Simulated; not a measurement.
# CH3F (singlet): correlated methods under varied settings at a displaced geometry (v1)

What do other methods and options give for CH3F (singlet) at this geometry, and how long do they take?

Computed with an electronic-structure code, Gaussian basis. Level: the settings change from run to run.

15 further runs of the same task are left out: 3 for a known fault of the program, 4 that didn't finish, 8 set aside as unsound or not needed.

## (1) What is computed

The geometry is a PBE0/def2-TZVP stationary point (not a proven minimum) with its atoms shifted at random (size 0.040 Å).

5 atoms, charge 0, spin multiplicity 1.

Atoms are counted from 1 here; the program's logs count them from 0.

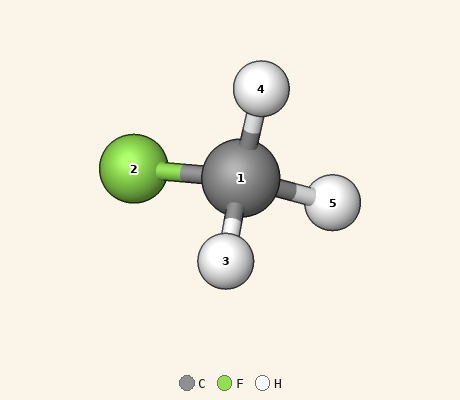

The geometry (carbon grey, fluorine green, hydrogen white); atoms are numbered from 1 in the order of the file.

## (2) CCSD on RHF/6-31++G**

File in.yaml:

```yaml
crystal:
  periodic: [false, false, false]
  atoms:
    - {symbol: C, position_ang: [-0.732951, 0.000799, 0.014355]}
    - {symbol: F, position_ang: [0.642516, -0.001108, -0.003510]}
    - {symbol: H, position_ang: [-1.053588, 1.072536, -0.035870]}
    - {symbol: H, position_ang: [-1.135988, -0.540186, 0.885236]}
    - {symbol: H, position_ang: [-1.187124, -0.520980, -0.954259]}
basis:
  gaussian: {orbitals: "6-31++G**", fitting: {mean_field: def2-universal-jkfit}}
magnetization: {spin_polarized: false}
correlation: {method: ccsd, electrons: valence}
output: {forces: true}
```

The run is started by

```bash
$ dft run in.yaml --threads 1 --pin off --events-out ev --progress --plain --max-ram 2393MiB
```

What it wrote, cut to the lines that bear on the results:

```text
Functional definition: HF
  name "HF"
  cite "Fock, Z. Phys. 61, 126 (1930) doi:10.1007/BF01340294"
  parent pbe
[...]
206 factors; integrals over basis functions are off by at most 2.8e-1 eV
[...]
mean field -3783.46380008 eV, -139.0397301292 hartree, gradient 2.5e-6 eV, S^2 0.000000; 0 other end points of the search recorded, 0 dependent functions left out
2 core orbitals not correlated: weight in the atoms' cores, before any rotation towards them, 1.000 or more for the frozen orbitals, at most 0.000 for the correlated occupied ones
reference -3783.46380008 eV, -139.0397301292 hartree; 7, 7 occupied and 47, 47 virtual orbitals, 206 factors
second order -8.96218030 eV of doubles, -0.00000000 eV of singles
cycle   1  -9.17471362 eV  change   -2.1e-1 eV  update   7.2e-2
[...]
cycle   8  -9.47152562 eV  change    1.1e-5 eV  update   1.3e-5
[...]
Total energy: -3792.93532570 eV, -139.3878022755 hartree
Atom 0 at    -0.732951     0.000799     0.014355 Å, force    -2.327630    -0.022527    -2.169217 eV/Å
Atom 1 at     0.642516    -0.001108    -0.003510 Å, force     0.476537    -0.375785     0.018082 eV/Å
Atom 2 at    -1.053588     1.072536    -0.035870 Å, force     0.104424    -0.987112     0.368213 eV/Å
Atom 3 at    -1.135988    -0.540186     0.885236 Å, force     0.431400     0.409552    -0.177951 eV/Å
Atom 4 at    -1.187124    -0.520980    -0.954259 Å, force     1.315268     0.975872     1.960874 eV/Å
Dipole moment:    -0.409818     0.003161     0.014517 e Å
```

Run time: 0.81 s. Hardware: 1 thread of Arm Neoverse V2, shared host.

From the report: correlation -9.4715 eV; T1 0.012; largest double amplitude 0.04.

## (3) MP2 on UHF/6-31G

Edit in.yaml of step 2 so:

```diff
@@ -9,5 +9,4 @@
 basis:
-  gaussian: {orbitals: "6-31++G**", fitting: {mean_field: def2-universal-jkfit}}
-magnetization: {spin_polarized: false}
-correlation: {method: ccsd, electrons: valence}
-output: {forces: true}
+  gaussian: {orbitals: 6-31G}
+magnetization: {spin_polarized: true, initial_magnetization: 0}
+correlation: {method: mp2, electrons: valence}
```

Same command.

What it wrote:

```text
Functional definition: HF
  name "HF"
  cite "Fock, Z. Phys. 61, 126 (1930) doi:10.1007/BF01340294"
  parent pbe
  exchange = exact_x
  correlation = 0
298 factors; integrals over basis functions are off by at most 2.3e-4 eV
mean field evaluation 1: about -3781.1521 eV, gradient 1.3e1 eV
mean field evaluation 2: about -3781.1519 eV, gradient 1.3e1 eV
mean field evaluation 4: about -3781.9272 eV, gradient 1.1e0 eV
mean field evaluation 8: about -3781.9356 eV, gradient 1.2e-3 eV
mean field -3781.93558592 eV, -138.9835692944 hartree, gradient 1.9e-6 eV, S^2 0.000000; 0 other end points of the search recorded, 0 dependent functions left out
2 core orbitals not correlated: weight in the atoms' cores, before any rotation towards them, 1.000 or more for the frozen orbitals, at most 0.000 for the correlated occupied ones
reference -3781.93558592 eV, -138.9835692944 hartree; 7, 7 occupied and 15, 15 virtual orbitals, 298 factors
second order -5.87878624 eV of doubles, -0.00000000 eV of singles
Total energy: -3787.81437215 eV, -139.1996107038 hartree
```

Wall time 0.09 s (1 thread of Arm Neoverse V2, shared host).

From the report: ⟨S²⟩ of the determinant 0.000 (pure singlet: 0.00).

## (4) CCSD(T) on RHF/6-31G

Edit in.yaml of step 3 so:

```diff
@@ -10,3 +10,5 @@
   gaussian: {orbitals: 6-31G}
-magnetization: {spin_polarized: true, initial_magnetization: 0}
-correlation: {method: mp2, electrons: valence}
+magnetization: {spin_polarized: false}
+hamiltonian: {pseudopotentials: {relativity: none}}
+correlation: {method: ccsd_t, electrons: outside_noble_gas}
+scf: {lower_state_search: off}
```

Same command.

What it wrote, cut to the lines that bear on the results:

```text
Functional definition: HF
  name "HF"
  cite "Fock, Z. Phys. 61, 126 (1930) doi:10.1007/BF01340294"
  parent pbe
[...]
298 factors; integrals over basis functions are off by at most 2.3e-4 eV
[...]
mean field -3781.93558592 eV, -138.9835692944 hartree, gradient 2.7e-6 eV, S^2 0.000000; 0 other end points of the search recorded, 0 dependent functions left out
2 core orbitals not correlated: weight in the atoms' cores, before any rotation towards them, 1.000 or more for the frozen orbitals, at most 0.000 for the correlated occupied ones
reference -3781.93558592 eV, -138.9835692944 hartree; 7, 7 occupied and 15, 15 virtual orbitals, 298 factors
second order -5.87878624 eV of doubles, -0.00000000 eV of singles
cycle   1  -6.08946078 eV  change   -2.1e-1 eV  update   5.9e-2
[...]
cycle   8  -6.34435927 eV  change   -2.7e-6 eV  update   7.6e-6
perturbative correction -0.09381324 eV, -0.0034475730 hartree
Total energy: -3788.37375843 eV, -139.2201677702 hartree
Checks for a lower state left out: stability, starts, cluster_reference, orbital_swaps, neighbouring_geometries, increment
```

Run time: 0.12 s. Hardware: 1 thread of Arm Neoverse V2, shared host.

From the report: correlation -6.4382 eV; T1 0.009; largest double amplitude 0.04.

## (5) BCCD(T) on RHF/6-31G

Edit in.yaml of step 4 so:

```diff
@@ -11,4 +11,3 @@
 magnetization: {spin_polarized: false}
-hamiltonian: {pseudopotentials: {relativity: none}}
-correlation: {method: ccsd_t, electrons: outside_noble_gas}
-scf: {lower_state_search: off}
+hamiltonian: {pseudopotentials: {relativity: scalar}}
+correlation: {method: bccd_t, electrons: outside_noble_gas}
```

Same command.

What it wrote, cut to the lines that bear on the results:

```text
Functional definition: HF
  name "HF"
  cite "Fock, Z. Phys. 61, 126 (1930) doi:10.1007/BF01340294"
  parent pbe
[...]
298 factors; integrals over basis functions are off by at most 2.3e-4 eV
[...]
mean field -3784.52569779 eV, -139.0787541502 hartree, gradient 2.7e-6 eV, S^2 0.000000; 0 other end points of the search recorded, 0 dependent functions left out
2 core orbitals not correlated: weight in the atoms' cores, before any rotation towards them, 1.000 or more for the frozen orbitals, at most 0.000 for the correlated occupied ones
reference -3784.52569779 eV, -139.0787541502 hartree; 7, 7 occupied and 15, 15 virtual orbitals, 298 factors
second order -5.87947143 eV of doubles, -0.00000000 eV of singles
cycle   1  -6.08505451 eV  change   -2.1e-1 eV  update   5.9e-2
[...]
cycle   8  -6.33093094 eV  change    1.6e-7 eV  update   8.5e-6
perturbative correction -0.10987274 eV, -0.0040377486 hartree
Total energy: -3790.96650147 eV, -139.3154493197 hartree
Relativity: scalar
```

It took 0.18 s on 1 thread of Arm Neoverse V2, shared host.

From the report: correlation -6.4408 eV; largest double amplitude 0.04.

## (6) HF/cc-pVDZ

Edit in.yaml of step 5 so:

```diff
@@ -9,5 +9,5 @@
 basis:
-  gaussian: {orbitals: 6-31G}
+  gaussian: {orbitals: cc-pVDZ}
 magnetization: {spin_polarized: false}
-hamiltonian: {pseudopotentials: {relativity: scalar}}
-correlation: {method: bccd_t, electrons: outside_noble_gas}
+hamiltonian: {xc: hf}
+output: {orbitals: {seedname: orbitals}}
```

Same command.

What it wrote:

```text
Functional definition: HF
  name "HF"
  cite "Fock, Z. Phys. 61, 126 (1930) doi:10.1007/BF01340294"
  parent pbe
  exchange = exact_x
  correlation = 0
387 factors; integrals over basis functions are off by at most 1.1e-3 eV
mean field evaluation 1: about -3782.5849 eV, gradient 1.9e1 eV
mean field evaluation 2: about -3782.5859 eV, gradient 1.9e1 eV
mean field evaluation 4: about -3783.3849 eV, gradient 2.1e0 eV
mean field evaluation 8: about -3783.3959 eV, gradient 2.0e-4 eV
mean field -3783.39593142 eV, -139.0372360017 hartree, gradient 2.5e-5 eV, S^2 0.000000; 0 other end points of the search recorded, 0 dependent functions left out
reference -3783.39593142 eV, -139.0372360017 hartree; 9, 9 occupied and 34, 34 virtual orbitals, 387 factors
Total energy: -3783.39593142 eV, -139.0372360017 hartree
```

Run time: 0.12 s. Hardware: 1 thread of Arm Neoverse V2, shared host.

## (7) CCSD on RHF/def2-TZVP

Edit in.yaml of step 6 so:

```diff
@@ -9,5 +9,5 @@
 basis:
-  gaussian: {orbitals: cc-pVDZ}
+  gaussian: {orbitals: def2-TZVP}
 magnetization: {spin_polarized: false}
-hamiltonian: {xc: hf}
-output: {orbitals: {seedname: orbitals}}
+hamiltonian: {pseudopotentials: {relativity: none}}
+correlation: {method: ccsd, electrons: outside_noble_gas}
```

Same command.

What it wrote, cut to the lines that bear on the results:

```text
Functional definition: HF
  name "HF"
  cite "Fock, Z. Phys. 61, 126 (1930) doi:10.1007/BF01340294"
  parent pbe
[...]
561 factors; integrals over basis functions are off by at most 1.0e-3 eV
[...]
mean field -3784.89108618 eV, -139.0921819260 hartree, gradient 1.3e-6 eV, S^2 0.000000; 0 other end points of the search recorded, 0 dependent functions left out
2 core orbitals not correlated: weight in the atoms' cores, before any rotation towards them, 1.000 or more for the frozen orbitals, at most 0.000 for the correlated occupied ones
reference -3784.89108618 eV, -139.0921819260 hartree; 7, 7 occupied and 71, 71 virtual orbitals, 561 factors
second order -11.58619480 eV of doubles, -0.00000000 eV of singles
cycle   1  -11.76784424 eV  change   -1.8e-1 eV  update   6.5e-2
[...]
cycle   8  -12.08190848 eV  change    6.1e-6 eV  update   1.1e-5
Total energy: -3796.97299467 eV, -139.5361838734 hartree
```

Run time: 1.2 s. Hardware: 1 thread of Arm Neoverse V2, shared host.

From the report: correlation -12.0819 eV; T1 0.010; largest double amplitude 0.04.

## (8) All runs side by side

Where basis and cores are those of an earlier RCCSDT(Q)/cc-pVDZ run (-3793.3688 eV), and the state is the same kind, the miss against it is given.

| level | correlated | functions | energy (eV) | from RCCSDT(Q) (meV) | time |
| --- | --- | --- | --- | --- | --- |
| CCSD on RHF/6-31++G** | valence | 56 | -3792.9353 |  | 0.81 s |
| MP2 on UHF/6-31G | valence | 24 | -3787.8144 |  | 0.09 s |
| CCSD(T) on RHF/6-31G | outside noble gas | 24 | -3788.3738 |  | 0.12 s |
| BCCD(T) on RHF/6-31G (relativity set) | outside noble gas | 24 | -3790.9665 |  | 0.18 s |
| HF/cc-pVDZ |  | 43 | -3783.3959 | 9972.8 | 0.12 s |
| CCSD on RHF/def2-TZVP | outside noble gas | 80 | -3796.9730 |  | 1.2 s |

## (9) What came out

| quantity | value |
| --- | --- |
| runs | 6 |
| quickest | MP2 on UHF/6-31G, 0.09 s |
| slowest | CCSD on RHF/def2-TZVP, 1.2 s |

Total energies in different bases, with other cores or another treatment of relativity can't be set against each other. CCSD on RHF/def2-TZVP took 14 times as long as MP2 on UHF/6-31G; the jobs differ in more than the method. Hartree-Fock, CASSCF and CASCI lack dynamic correlation by design.
